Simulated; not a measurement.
## How many bands does the GW gap of CsSn2Br5 (I4/mcm) need?

How do accuracy and time trade against each other in G0W0 on CsSn2Br5 (I4/mcm)?

Calculated with an electronic-structure code; G0W0 on LDA, plane waves, PAW.

## Step 1: The starting structure

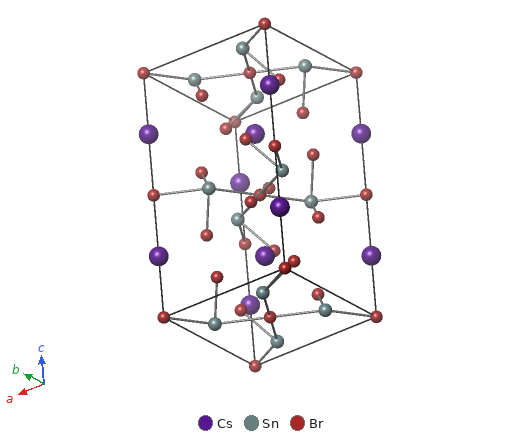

Start, viewed from a free direction; caesium purple, tin teal, bromine red. This picture shows the conventional cell, with its axes. Some periodic images of atoms are drawn too.

The cell and positions come from the Crystallography Open Database and are kept as given unless a step says otherwise. Spin-orbit coupling is left out unless a step names it. The default PAW set here is soft_2. Its files were made with PBE.

## Step 2: 175 empty bands, screening to 27 eV

Now the one-shot GW correction: screening in the RPA, then the self-energy of the levels asked for.

Input file input.yaml:

```yaml
crystal:
  lattice:
    - [-4.2415, 4.2415, 7.64]
    - [4.2415, -4.2415, 7.64]
    - [4.2415, 4.2415, -7.64]
  atoms:
    - { symbol: Cs, position: [0.75, 0.75, 0.0] }
    - { symbol: Cs, position: [0.25, 0.25, 0.0] }
    - { symbol: Sn, position: [0.8191, 0.3191, 0.1382] }
    - { symbol: Sn, position: [0.3191, 0.1809, 0.5] }
    - { symbol: Sn, position: [0.1809, 0.6809, 0.8618] }
    - { symbol: Sn, position: [0.6809, 0.8191, 0.5] }
    - { symbol: Br, position: [0.5, 0.5, 0.0] }
    - { symbol: Br, position: [0.0, 0.0, 0.0] }
    - { symbol: Br, position: [0.7886, 0.2886, 0.8204] }
    - { symbol: Br, position: [0.2886, 0.4682, 0.5] }
    - { symbol: Br, position: [0.4682, 0.9682, 0.1796] }
    - { symbol: Br, position: [0.9682, 0.7886, 0.5] }
    - { symbol: Br, position: [0.7114, 0.5318, 0.5] }
    - { symbol: Br, position: [0.2114, 0.7114, 0.1796] }
    - { symbol: Br, position: [0.0318, 0.2114, 0.5] }
    - { symbol: Br, position: [0.5318, 0.0318, 0.8204] }
kpoints:
  mp_grid: { grid: [2, 2, 2] }
hamiltonian:
  xc: lda
scf:
  occupations: { method: fixed }
gw:
  n_empty_bands: 175
  ecut_chi: 27
  qp_bands: [v4, c4]
  qp_kpoints: band_edges
  screening: { model: contour_deformation }
```

Command:

```bash
$ dft run input.yaml --threads 3 --pin off --max-ram 92160MiB --backend cuda --events-out ev --progress --plain --runs-dir out --devices 1 --max-vram 13GiB  # rebuilt from the run's record
```

Numbers of over 12 decimals in the logs are rounded to 6 here.

What it wrote:

```text
GPUs: using 1 of 1 available (devices: 1).
Engine: dft, x86_64-unknown-linux-gnu
Pseudopotentials: kind: paw
Pseudopotential: Cs, paw, valence charge 9, recommended cutoff 420 eV (normal), Cs.paw
Pseudopotential: Sn, paw, valence charge 14, recommended cutoff 420 eV (normal), Sn.paw
Pseudopotential: Br, paw, valence charge 7, recommended cutoff 420 eV (normal), Br.paw
Functional definition: SPW92
  exchange = slater_x
  correlation = pw_c
concurrent solve slots: 2 of 3 are kept, ahead of what memory takes: no pass of the eigensolver takes more rounds on 2
device memory: the entry about to start is reckoned to put 4.1 GiB on a device that reports 46.3 GiB free (of which the cap on the GPU budget leaves the run 13.0 GiB)
GPU FFT provider: cuFFT
GPU libraries: cuBLAS 13.8.2, cuFFT 12.4.0, cuSOLVER 12.3.4
Crystal: 16 atoms, lattice volume = 549.784 Å³
Basis set: ecut = 420 eV, 10805 PW (Γ)
Bands: 88, of which v1, the nominal top of the filled ones, is band 72 counted from 1 (71 counted from 0)
Symmetry: 16 space group operations
Space group: I4/mcm (ITA 140), of the structure as read, at distance tolerance 8.2e-5 Å
k-points: 4 of 8
Non-local potential: Cs, projectors of the file, l = 0: 3, l = 1: 2, l = 2: 2, l = 3: 2
Non-local potential: Sn, projectors of the file, l = 0: 2, l = 1: 2, l = 2: 2, l = 3: 2
Non-local potential: Br, projectors of the file, l = 0: 2, l = 1: 2, l = 2: 2
PAW form: soft (Blöchl's): semilocal exchange-correlation on the pseudo side does not see the compensation charge
PAW frozen core: Cs, regenerated for the run's functional, and the local potential with it (the file was generated under x = pbe(κ = 0.804, μ = 0.219515), c = pbe(β = 0.066725))
PAW frozen core: Sn, regenerated for the run's functional, and the local potential with it (the file was generated under x = pbe(κ = 0.804, μ = 0.219515), c = pbe(β = 0.066725))
PAW frozen core: Br, regenerated for the run's functional, and the local potential with it (the file was generated under x = pbe(κ = 0.804, μ = 0.219515), c = pbe(β = 0.066725))
PAW one-centre angular grid: Cs, 194 points (default); XC on 64 Gauss nodes
PAW one-centre angular grid: Sn, 590 points (default); XC on 64 Gauss nodes
PAW one-centre angular grid: Br, 110 points (default); XC on 64 Gauss nodes
Initial density: superposition of atomic densities (neutral atoms: chi_scale 0, normalization atom), corrected by the library's trained network
Initial wavefunctions: pseudopotential atomic-orbital guess
GPU buffer pool allocated for 373248 grid points (all kernels)
GPU transforms: local potential and band sums: pruned to the plane-wave sphere, on 72×72×72
Functional: x = slater, c = lda
SCF iter   1: F=—  HF=-61482.890337 eV  |F-HF|=—  |Δ(HF+E_count)|=         —  Δρ=4.29e-3  dr2=6.44e-2  ethr=1.77e-3  ⟨swp⟩=5.8  Hψ=1226  notcnv=0  defer=54
preconditioner: auto → Resta (q_TF=auto, 2.182 Å⁻¹)  ε∞=3.8  [insulator: Δε(μ)=2.253 eV  Ē_g=9.506 eV  n_scr=88 (ndim 8)  ℏωp=15.8 eV  f_vac=0.054  ε∞_Penn≈3.8]
SCF iter   2: F=—  HF=-61482.876993 eV  |F-HF|=—  |Δ(HF+E_count)|=   1.33e-2  Δρ=2.15e-3  dr2=1.87e-2  ethr=4.47e-5  ⟨swp⟩=2.2  Hψ=686  notcnv=0  defer=56
SCF iter   3: F=—  HF=-61482.872773 eV  |F-HF|=—  |Δ(HF+E_count)|=   4.22e-3  Δρ=3.45e-4  dr2=8.53e-4  ethr=1.30e-5  ⟨swp⟩=2.2  Hψ=436  notcnv=0  defer=56
SCF iter   4: F=—  HF=-61482.872726 eV  |F-HF|=—  |Δ(HF+E_count)|=   4.68e-5  Δρ=9.19e-5  dr2=8.39e-5  ethr=5.92e-7  ⟨swp⟩=2.2  Hψ=525  notcnv=0  defer=56
SCF iter   5: F=—  HF=-61482.872732 eV  |F-HF|=—  |Δ(HF+E_count)|=   5.75e-6  Δρ=2.50e-5  dr2=6.37e-6  ethr=5.83e-8  ⟨swp⟩=2.0  Hψ=459  notcnv=0  defer=50
SCF iter   6: F=—  HF=-61482.872732 eV  |F-HF|=—  |Δ(HF+E_count)|=   6.83e-7  Δρ=7.23e-6  dr2=4.23e-7  ethr=4.43e-9  ⟨swp⟩=2.0  Hψ=574  notcnv=0  defer=50
SCF iter   7: F=-61482.872732 eV  HF=-61482.872732 eV  |F-HF|=2.98e-8  |Δ(HF+E_count)|=   1.69e-8  Δρ=2.27e-6  dr2=4.58e-8  ethr=6.94e-11  ⟨swp⟩=18.0  Hψ=2068  notcnv=0
SCF 1 converged in 7 iterations: F = -61482.872732 eV  dr2 = 4.58e-8
  greatest PAW one-centre occupation: 0.993 electrons in one spin orbital (limit 2), on the Sn atom at site 2 (counted from 0), in its partial waves of l = 2
concurrent solve slots: 2 of 3 are kept, ahead of what memory takes: no pass of the eigensolver takes more rounds on 2
device memory: the entry about to start is reckoned to put 4.6 GiB (of the 4.7 GiB reckoned in all, the device holds 0.1 GiB already) on a device that reports 46.1 GiB free (of which the cap on the GPU budget leaves the run 12.9 GiB)
NSCF: frozen V_eff on 4 k-points
the band table was solved once the SCF had ended and its energy, with any forces and stress, was formed, with the checks that follow a solve (1477 applications of the Hamiltonian). They found nothing against the state; the energy, forces and stress were not computed again (output.eigenvalues in the input reference)
concurrent solve slots: 2 of 3 are kept, ahead of what memory takes: no pass of the eigensolver takes more rounds on 2
device memory: the entry about to start is reckoned to put 3.5 GiB on a device that reports 46.2 GiB free (of which the cap on the GPU budget leaves the run 13.0 GiB)
NSCF: frozen V_eff on 4 k-points
G₀W₀ screening: q 1/4
[... further progress lines ...]
device memory: the entry about to start is reckoned to put 1.5 GiB on a device that reports 45.0 GiB free (of which the cap on the GPU budget leaves the run 13.0 GiB)
NSCF: frozen V_eff on 1 k-points
device memory: the entry about to start is reckoned to put 1.5 GiB on a device that reports 45.0 GiB free (of which the cap on the GPU budget leaves the run 13.0 GiB)
NSCF: frozen V_eff on 1 k-points
device memory: the entry about to start is reckoned to put 1.5 GiB on a device that reports 45.0 GiB free (of which the cap on the GPU budget leaves the run 13.0 GiB)
NSCF: frozen V_eff on 1 k-points
SCF converged after 7 iterations
Free energy (F): -61482.872732 eV
Harris-Foulkes:  -61482.872732 eV  (|F-HF|=2.98e-8)
Internal energy: -61482.872732 eV  (E = F + TS)
E sigma→0 (E₀):  -61482.872732 eV
Fermi energy:    3.229121 eV
--- Per-component energies (eV) ---
  E_band       = -915.625208
  E_kinetic    = 2362.464323
  E_local      = -8744.131099  (includes V_loc(G=0)·N_el)
  E_nonlocal   = 668.014532
  E_hartree    = 4026.795759
  E_xc         = -4474.882873
  E_vxc        = -1695.949188  (∫ρ·V_xc dr)
  E_paw        = -47375.139657  (= ΣΔE_a)
  E_vpaw       = -1559.617101  (= ΣTr[D̂ρ^β])
  E_aug_tail   = -0.000006  (compensation charges beyond the density's cutoff)
  E_ewald      = -7950.299530
  E_core_change = 4.305818  (= ΣΔE_core)
  E_smearing   = -0.000000  (= −TS)
  E_closure    = 0.000000  (closes the sum)
  Σ components = -61482.872732   (vs F -61482.872732, Δ=0.00e0)
--- Band table (eV) ---
  k-point 0: bands = [... 68 lower, 2.6340, 2.7201, 3.0024, 3.0024, 5.5336, 6.1715, 6.6748, 6.8147, ... 12 higher]
  k-point 1: bands = [... 68 lower, 2.9170, 2.9657, 3.0597, 3.2068, 5.8607, 5.8607, 6.7963, 6.8721, ... 12 higher]
  k-point 2: bands = [... 68 lower, 2.6449, 2.6449, 3.2291, 3.2291, 6.6124, 6.6124, 6.7500, 6.7500, ... 12 higher]
  k-point 3: bands = [... 68 lower, 2.7661, 2.9199, 3.0500, 3.0500, 5.5205, 5.9568, 6.2021, 6.8454, ... 12 higher]
--- G₀W₀: contour deformation, 5 samples at zero and on the imaginary axis and 1 off it, 8 q-points, 175 empty bands' worth ---
  eigenvalues of the whole cell's RPA ε∞ on this k-mesh (on a slab, of 1 + 4πα/V) = 3.6609, 5.2328, 5.2328; static W/v taken at q = 0 is 0.213040
  bands read: the sum over 247 bands ends inside a degenerate multiplet in 1 slot, whose members it reads at an even weight; the widest, k=2: bands 247 to 248 (counted from 1) at 1/2 each
  gw.qp_kpoints: band_edges: 4 of 4 stored k-points solved, in 1 pass; an edge of the gap read off the rows below is read off those points alone
    ik  band        ε_KS         Σx   Σc(E_QP)       V_xc       Z   E_QP_lin       E_QP  E_QP is
     0    69      2.6340   -19.5188     3.2606   -16.0237  0.7569     2.3983     2.3995  root
     0    70      2.7201   -17.8190     2.4252   -15.3961  0.7644     2.7225     2.7225  root
     0    71      3.0024   -17.8918     2.2247   -15.7891  0.7727     3.1242     3.1245  root
     0    72      3.0024   -17.8918     2.2247   -15.7891  0.7727     3.1242     3.1245  root
     0    73      5.5336    -7.4682    -2.9855   -11.7923  0.7955     6.9039     6.8722  root
     0    74      6.1715    -9.4290    -2.8091   -13.6192  0.7909     7.5887     7.5526  root
     0    75      6.6748    -7.8212    -3.0845   -12.2172  0.7956     8.0201     7.9864  root
     0    76      6.8147    -7.9826    -2.9964   -12.3448  0.7952     8.2170     8.1805  root
     1    69      2.9170   -18.3105     2.4566   -15.8743  0.7682     2.9375     2.9375  root
     1    70      2.9657   -18.2302     2.3829   -15.9027  0.7692     3.0210     3.0211  root
     1    71      3.0597   -17.9807     2.2251   -15.8943  0.7729     3.1981     3.1984  root
     1    72      3.2068   -18.3138     2.2429   -16.2334  0.7736     3.3689     3.3693  root
     1    73      5.8607    -8.7547    -2.8350   -12.9380  0.7941     7.2414     7.2089  root
     1    74      5.8607    -8.7547    -2.8350   -12.9380  0.7941     7.2414     7.2089  root
     1    75      6.7963    -7.8176    -3.0017   -12.1375  0.8003     8.1475     8.1146  root
     1    76      6.8721    -7.7727    -3.0513   -12.1525  0.7960     8.2358     8.2006  root
     2    69      2.6449   -18.0958     2.5074   -15.5816  0.7648     2.6380     2.6380  root
     2    70      2.6449   -18.0958     2.5074   -15.5816  0.7648     2.6380     2.6380  root
     2    71      3.2291   -18.5228     2.3656   -16.2572  0.7723     3.3290     3.3292  root
     2    72      3.2291   -18.5228     2.3656   -16.2572  0.7723     3.3290     3.3292  root
     2    73      6.6124    -8.4956    -3.0255   -12.8982  0.7890     8.0302     7.9895  root
     2    74      6.6124    -8.4956    -3.0255   -12.8982  0.7890     8.0302     7.9895  root
     2    75      6.7500    -8.3744    -3.0776   -12.8238  0.7905     8.1639     8.1218  root
     2    76      6.7500    -8.3744    -3.0776   -12.8238  0.7905     8.1639     8.1218  root
     3    69      2.7661   -19.8213     3.2695   -16.3372  0.7583     2.5505     2.5515  root
     3    70      2.9199   -18.4723     2.4504   -16.0666  0.7695     2.9646     2.9646  root
     3    71      3.0500   -17.9370     2.2269   -15.8369  0.7728     3.1766     3.1769  root
     3    72      3.0500   -17.9370     2.2269   -15.8369  0.7728     3.1766     3.1769  root
     3    73      5.5205    -7.4248    -2.9835   -11.7419  0.7958     6.8855     6.8541  root
     3    74      5.9568    -8.6249    -2.8782   -12.8437  0.7947     7.3298     7.2974  root
     3    75      6.2021    -7.1386    -3.0481   -11.4114  0.8032     7.4530     7.4267  root
     3    76      6.8454    -8.7846    -2.8529   -12.9785  0.7975     8.2203     8.1864  root
```

Elapsed: 16 s, on 1 × NVIDIA H100 80GB HBM3 (shared by 6 runs) with 3 threads of AMD EPYC 7R13 (Zen 3), shared host; peak memory 1.5 GiB.

This step gave:

| Property | Result |
| --- | --- |
| bands summed | 247 |
| RPA ε∞ on this mesh (eigenvalues) | 3.661, 5.233, 5.233 |
| plane waves in the screening matrix | 171 |
| q-points in the mesh | 8 |
| G0W0 gap on the mesh | 3.485 eV |
| k of the valence top | 0, 0, -0.5 |
| k of the conduction bottom | -0.5, -0.5, -0.5 |
| starting gap on the mesh | 2.291 eV |
| Z at the valence top | 0.7736 |
| Z at the conduction bottom | 0.7958 |
| least direct G0W0 gap on the computed points | 3.677 eV |

The gap on the mesh goes from 2.29 eV to 3.48 eV, a correction of +1.19 eV, though a band edge has moved to another state.

## Step 3: 495 empty bands, screening to 54 eV

Bands and screening cutoff are moved together, since each hides the error of the other.

Changes to input.yaml since step 2:

```diff
@@ -29,4 +29,4 @@
 gw:
-  n_empty_bands: 175
-  ecut_chi: 27
+  n_empty_bands: 495
+  ecut_chi: 54
   qp_bands: [v4, c4]
```

What it wrote:

```text
GPUs: using 1 of 1 available (devices: 1).
[...]
GPU FFT provider: cuFFT
GPU libraries: cuBLAS 13.8.2, cuFFT 12.4.0, cuSOLVER 12.3.4
Crystal: 16 atoms, lattice volume = 549.784 Å³
Basis set: ecut = 420 eV, 10805 PW (Γ)
Bands: 88, of which v1, the nominal top of the filled ones, is band 72 counted from 1 (71 counted from 0)
Symmetry: 16 space group operations
[...]
k-points: 4 of 8
[...]
GPU buffer pool allocated for 373248 grid points (all kernels)
[...]
SCF iter   1: F=—  HF=-61482.890337 eV  |F-HF|=—  |Δ(HF+E_count)|=         —  Δρ=4.29e-3  dr2=6.44e-2  ethr=1.77e-3  ⟨swp⟩=5.8  Hψ=1226  notcnv=0  defer=54
[...]
SCF iter   7: F=-61482.872732 eV  HF=-61482.872732 eV  |F-HF|=2.98e-8  |Δ(HF+E_count)|=   1.69e-8  Δρ=2.27e-6  dr2=4.58e-8  ethr=6.94e-11  ⟨swp⟩=18.0  Hψ=2068  notcnv=0
SCF 1 converged in 7 iterations: F = -61482.872732 eV  dr2 = 4.58e-8
[...]
NSCF: frozen V_eff on 4 k-points
[...]
G₀W₀ screening: q 1/4
[... further progress lines ...]
[...]
SCF converged after 7 iterations
Free energy (F): -61482.872732 eV
[...]
Internal energy: -61482.872732 eV  (E = F + TS)
E sigma→0 (E₀):  -61482.872732 eV
Fermi energy:    3.229121 eV
[...]
--- Band table (eV) ---
  k-point 0: bands = [... 68 lower, 2.6340, 2.7201, 3.0024, 3.0024, 5.5336, 6.1715, 6.6748, 6.8147, ... 12 higher]
  k-point 1: bands = [... 68 lower, 2.9170, 2.9657, 3.0597, 3.2068, 5.8607, 5.8607, 6.7963, 6.8721, ... 12 higher]
  k-point 2: bands = [... 68 lower, 2.6449, 2.6449, 3.2291, 3.2291, 6.6124, 6.6124, 6.7500, 6.7500, ... 12 higher]
  k-point 3: bands = [... 68 lower, 2.7661, 2.9199, 3.0500, 3.0500, 5.5205, 5.9568, 6.2021, 6.8454, ... 12 higher]
[...]
0    69      2.6340   -19.5188     2.9856   -16.0237  0.7509     2.1187     2.1245  root
     0    70      2.7201   -17.8190     2.0785   -15.3961  0.7581     2.3734     2.3758  root
     0    71      3.0024   -17.8918     1.8293   -15.7891  0.7660     2.7277     2.7290  root
     0    72      3.0024   -17.8918     1.8293   -15.7891  0.7660     2.7277     2.7290  root
     0    73      5.5336    -7.4682    -3.3811   -11.7923  0.7898     6.4910     6.4766  root
     0    74      6.1715    -9.4290    -3.1982   -13.6192  0.7837     7.1801     7.1634  root
     0    75      6.6748    -7.8212    -3.4249   -12.2172  0.7898     7.6627     7.6458  root
     0    76      6.8147    -7.9826    -3.3694   -12.3448  0.7889     7.8248     7.8074  root
[...]
3    73      5.5205    -7.4248    -3.3771   -11.7419  0.7901     6.4747     6.4605  root
     3    74      5.9568    -8.6249    -3.2519   -12.8437  0.7882     6.9389     6.9236  root
     3    75      6.2021    -7.1386    -3.3567   -11.4114  0.7983     7.1316     7.1180  root
     3    76      6.8454    -8.7846    -3.2074   -12.9785  0.7906     7.8485     7.8318  root
```

Wall time 17 s (1 × NVIDIA H100 80GB HBM3 (shared by 6 runs) with 3 threads); peak memory 2.1 GiB; 26 s of CPU time.

Numbers from this step:

```
bands summed                                 : 567
RPA ε∞ on this mesh (eigenvalues)            : 3.640, 5.164, 5.164
plane waves in the screening matrix          : 493
q-points in the mesh                         : 8
G0W0 gap on the mesh                         : 3.488 eV
k of the valence top                         : 0, 0, -0.5
k of the conduction bottom                   : -0.5, -0.5, -0.5
starting gap on the mesh                     : 2.291 eV
Z at the valence top                         : 0.7662
Z at the conduction bottom                   : 0.7901
least direct G0W0 gap on the computed points : 3.681 eV
```

Against the run with 2×2×2 mesh, 175 empty bands, screening to 27 eV, the gap moves by +0.003 eV.

## Step 4: 1065 empty bands, screening to 90 eV

Changes to input.yaml since step 3:

```diff
@@ -29,4 +29,4 @@
 gw:
-  n_empty_bands: 495
-  ecut_chi: 54
+  n_empty_bands: 1065
+  ecut_chi: 90.0
   qp_bands: [v4, c4]
```

What it wrote:

```text
GPUs: using 1 of 1 available (devices: 1).
[...]
GPU FFT provider: cuFFT
GPU libraries: cuBLAS 13.8.2, cuFFT 12.4.0, cuSOLVER 12.3.4
Crystal: 16 atoms, lattice volume = 549.784 Å³
Basis set: ecut = 420 eV, 10805 PW (Γ)
Bands: 88, of which v1, the nominal top of the filled ones, is band 72 counted from 1 (71 counted from 0)
Symmetry: 16 space group operations
[...]
k-points: 4 of 8
[...]
0    76      6.8147    -7.9826    -3.5782   -12.3448  0.7870     7.6090     7.5987  root
[...]
3    73      5.5205    -7.4248    -3.5777   -11.7419  0.7891     6.2683     6.2599  root
     3    74      5.9568    -8.6249    -3.4586   -12.8437  0.7865     6.7260     6.7171  root
     3    75      6.2021    -7.1386    -3.5191   -11.4114  0.7969     6.9646     6.9557  root
     3    76      6.8454    -8.7846    -3.4129   -12.9785  0.7882     7.6364     7.6264  root
[key lines of the parts left out:]
SCF converged after 7 iterations
Free energy (F): -61482.872732 eV
Fermi energy:    3.229121 eV
```

Wall time 31 s (1 × NVIDIA H100 80GB HBM3 (shared by 6 runs) with 3 threads); peak memory 3.2 GiB.

This step gave:

```
bands summed                                 : 1137
RPA ε∞ on this mesh (eigenvalues)            : 3.628, 5.141, 5.141
plane waves in the screening matrix          : 1071
G0W0 gap on the mesh                         : 3.569 eV
k of the valence top                         : 0, 0, -0.5
k of the conduction bottom                   : -0.5, -0.5, -0.5
starting gap on the mesh                     : 2.291 eV
least direct G0W0 gap on the computed points : 3.753 eV
```

Against the run with 2×2×2 mesh, 495 empty bands, screening to 54 eV, the gap moves by +0.08 eV.

(Continued in part 2 of 2.)

[Paths, hosts, dates, memory and timing lines, banners, echoed tables and standing remarks are left out of the program output.]

[Logs are printed without paths, hosts, clocks, repeated set-up lines and the standing remarks that a program may print on its own settings, such as how far it seeks lower states.]

[Runs of the session that timed out or met a known fault of the program may be left out.]

[Cells called generated may have been cut or substituted from an entry of the Crystallography Open Database or the Materials Project.]

[Hosts, paths, dates, database ids (printed as entryN), source tags and the programs' standing remarks are cut or masked in the printed files.]
